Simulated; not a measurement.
**Re: 5 runs along one coordinate**

System: Re (P6₃/mmc, 4 atoms in the cell).
Method: Kohn-Sham DFT of a periodic cell, PBEsol, all-electron LAPW, scalar-relativistic, no spin polarisation.

The 5 runs differ only in the geometry, by a strain of the cell at fixed fractional positions. Against run 3, the strain is εzz = η. The structure derives from a Materials Project entry.

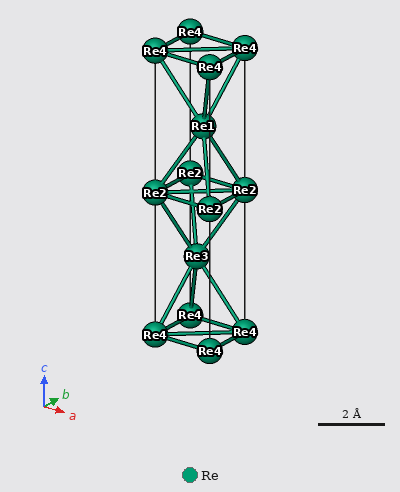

Figure 1. The structure of run 3 (ball-and-stick view of the cell of the calculation, seen slightly off an axis; atoms are numbered from 1 in the order of the input).

**Input of run 3**
```yaml
crystal:
  lattice:
    - [2.7663873939, 0.0, 0.0]
    - [-1.3831936969, 2.3957617598, 0.0]
    - [0.0, 0.0, 8.93884516]
  atoms:
    - { symbol: Re, position: [0.6666666667, 0.3333333333, 0.75] }
    - { symbol: Re, position: [0.0, 0.0, 0.5] }
    - { symbol: Re, position: [0.3333333333, 0.6666666667, 0.25] }
    - { symbol: Re, position: [0.0, 0.0, 0.0] }
kpoints:
  mp_grid: { grid: [11, 11, 3] }
scf:
  occupations: { method: fermi_dirac, width: 0.05 }
hamiltonian:
  xc: pbesol
  pseudopotentials: { kind: all_electron, lapw: { basis_error: 0.002 } }
output:
  forces: true
  stress: true
  eigenvalues: true
```

Command:
```bash
dft run input.yaml --threads 2 --pin off --max-ram 8192MiB --backend cpu --events-out ev --progress --plain --runs-dir out
```

Lattice vectors (Å) and fractional positions of run 3:
```
   2.766387    0.000000    0.000000
  -1.383194    2.395762    0.000000
   0.000000    0.000000    8.938845
Re  0.666667  0.333333  0.750000
Re  0.000000  0.000000  0.500000
Re  0.333333  0.666667  0.250000
Re  0.000000  0.000000  0.000000
```

Run 4 differs from it as follows:
```diff
-    - [0.0, 0.0, 8.93884516]
+    - [0.0, 0.0, 9.1176220632]
```

**Results, with one run withheld**

```csv
run,strain parameter η (%),"free energy per atom, from the lowest run given (meV)",pressure (GPa)
1,−4.0000,29.98,10.08
2,−2.0000,0.96,1.13
3,0.0000,0.00,−6.65
4,2.0000,?,?
5,4.0000,70.50,−19.03
```

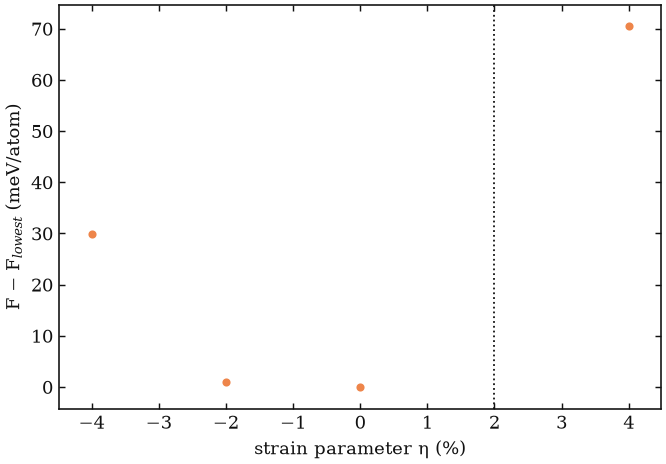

Figure 2. Free energy per atom of the runs given; the dotted line marks run 4.

What should run 4 give?

A quadratic polynomial in the coordinate, fitted to the 4 runs given, misses them by at most 0.86 meV per atom. With x = η + 0.5000, it reads F = −2.4073 + 1.945 x + 3.1734 x² (meV per atom). At run 4 it gives 22.29 meV per atom, and the run itself gives 24.17. The fit has its minimum at η = −0.8065 %. So low a polynomial doesn't follow these energies more closely.

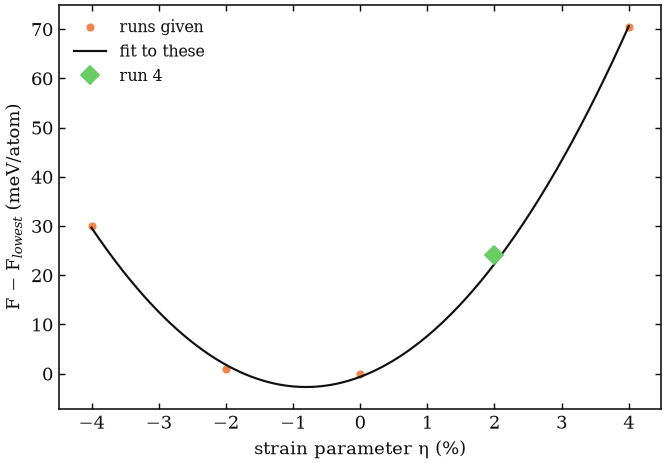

Figure 3. The fit and the withheld run.

**Output, shortened to warnings, some set-up lines, iterations and results (run 4)**
```
Basis set: ecut = 252.66658885681179 eV, 587 PW (Γ), exchange–correlation at level 2
Symmetry: 24 space group operations
k-points: 32 of 363
Initial density: superposition of atomic densities (chi_scale 0.1, normalization cell)
[...]
SCF iter   1: F=—  HF=-1816089.383970 eV  |F-HF|=—  |Δ(HF+E_count)|=         —  Δρ=3.02e-2  dr2=2.68e-1  ethr=1.71e-4  ⟨swp⟩=3.1  Hψ=18817  notcnv=0
SCF iter   2: F=—  HF=-1816088.568683 eV  |F-HF|=—  |Δ(HF+E_count)|=   8.15e-1  Δρ=1.32e-2  dr2=7.18e-2  ethr=1.71e-4  ⟨swp⟩=2.1  Hψ=9315  notcnv=0
SCF iter   3: F=—  HF=-1816088.519793 eV  |F-HF|=—  |Δ(HF+E_count)|=   4.89e-2  Δρ=8.62e-3  dr2=3.10e-2  ethr=4.60e-5  ⟨swp⟩=2.0  Hψ=8827  notcnv=0
SCF iter   4: F=—  HF=-1816088.511506 eV  |F-HF|=—  |Δ(HF+E_count)|=   8.29e-3  Δρ=5.10e-3  dr2=1.73e-2  ethr=1.98e-5  ⟨swp⟩=2.0  Hψ=8827  notcnv=0
SCF iter   5: F=—  HF=-1816088.513053 eV  |F-HF|=—  |Δ(HF+E_count)|=   1.55e-3  Δρ=3.49e-3  dr2=1.38e-2  ethr=1.11e-5  ⟨swp⟩=2.0  Hψ=8801  notcnv=0
SCF iter   6: F=—  HF=-1816088.510440 eV  |F-HF|=—  |Δ(HF+E_count)|=   2.61e-3  Δρ=1.20e-3  dr2=8.49e-4  ethr=5.44e-7  ⟨swp⟩=2.0  Hψ=14408  notcnv=0
SCF iter   7: F=—  HF=-1816088.510468 eV  |F-HF|=—  |Δ(HF+E_count)|=   2.76e-5  Δρ=2.94e-4  dr2=4.32e-5  ethr=5.44e-7  ⟨swp⟩=2.0  Hψ=8827  notcnv=0
SCF iter   8: F=—  HF=-1816088.510468 eV  |F-HF|=—  |Δ(HF+E_count)|=   5.55e-7  Δρ=1.19e-4  dr2=1.45e-5  ethr=2.77e-8  ⟨swp⟩=2.0  Hψ=8827  notcnv=0
SCF iter   9: F=—  HF=-1816088.510467 eV  |F-HF|=—  |Δ(HF+E_count)|=   1.94e-6  Δρ=3.48e-5  dr2=8.36e-7  ethr=9.30e-9  ⟨swp⟩=2.0  Hψ=8827  notcnv=0
SCF iter  10: F=—  HF=-1816088.510465 eV  |F-HF|=—  |Δ(HF+E_count)|=   1.95e-6  Δρ=1.76e-5  dr2=2.48e-7  ethr=5.36e-10  ⟨swp⟩=2.0  Hψ=8827  notcnv=0
SCF iter  11: F=-1816088.510465 eV  HF=-1816088.510465 eV  |F-HF|=4.14e-8  |Δ(HF+E_count)|=   2.40e-8  Δρ=7.59e-6  dr2=4.87e-8  ethr=1.59e-10  ⟨swp⟩=2.0  Hψ=8827  notcnv=0
SCF 1 converged in 11 iterations: F = -1816088.510465 eV  dr2 = 4.87e-8
SCF converged after 11 iterations
Free energy (F): -1816088.510465 eV
Harris-Foulkes:  -1816088.510465 eV  (|F-HF|=4.14e-8)
Internal energy: -1816088.488068 eV  (E = F + TS)
E sigma→0 (E₀):  -1816088.499266 eV
Entropy (-TS):   -0.022397 eV (-5.599 meV/atom)
Fermi energy:    29.833448 eV
--- Per-component energies (eV) ---
  E_band       = -9123.446121
  E_kinetic    = 2040570.777000
  E_xc         = -35649.934198
  E_electrostatic = -3821009.330870  (all electrons and nuclei)
  E_smearing   = -0.022397  (= −TS)
  E_closure    = 0.000000  (closes the sum)
  E_atoms      = -1816038.741700  (free atoms, spherical and without spin; not in F)
  Σ components = -1816088.510465   (vs F -1816088.510465, Δ=0.00e0)
  Basis errors (estimates in eV, not in F): energy 4.7e-4 per atom: plane waves 4.0e-4 (2.0e-4 summed), levels above the bands 9.2e-117, relativity 1.2e-7, radial functions 7.0e-5, core shells 9.0e-7; eigenvalues (radial functions only) 2.3e-6; not estimated: angular momenta, meshes, grids; target …
--- Forces (eV/Å), atoms counted from 1 ---
  atom   1  Re    -0.00000000    -0.00000000    -0.00000000
  atom   2  Re     0.00000000    -0.00000000     0.00000000
  atom   3  Re    -0.00000000     0.00000000     0.00000000
  atom   4  Re    -0.00000000     0.00000000    -0.00000000
  max |Σ_I F_I| component: 1.85e-17 eV/Å
--- Stress (GPa, compression-positive) ---
      -10.317178       0.000000       0.000000
       -0.000000     -10.317178      -0.000000
        0.000000      -0.000000     -19.372732
  P = ⅓ Tr σ = -13.3357 GPa (-133.357 kbar)
```

Notes: Spin–orbit coupling is left out, which matters for Re.

Run times: 5 timed runs behind this (PBEsol single point; inputs of 4 atoms) needed 78 to 96 s of wall time each (median 85 s), on 2 threads of Intel Xeon at 2.5 GHz (Skylake/Cascade Lake). The hosts were shared, so the times are rough. The program was a development build.
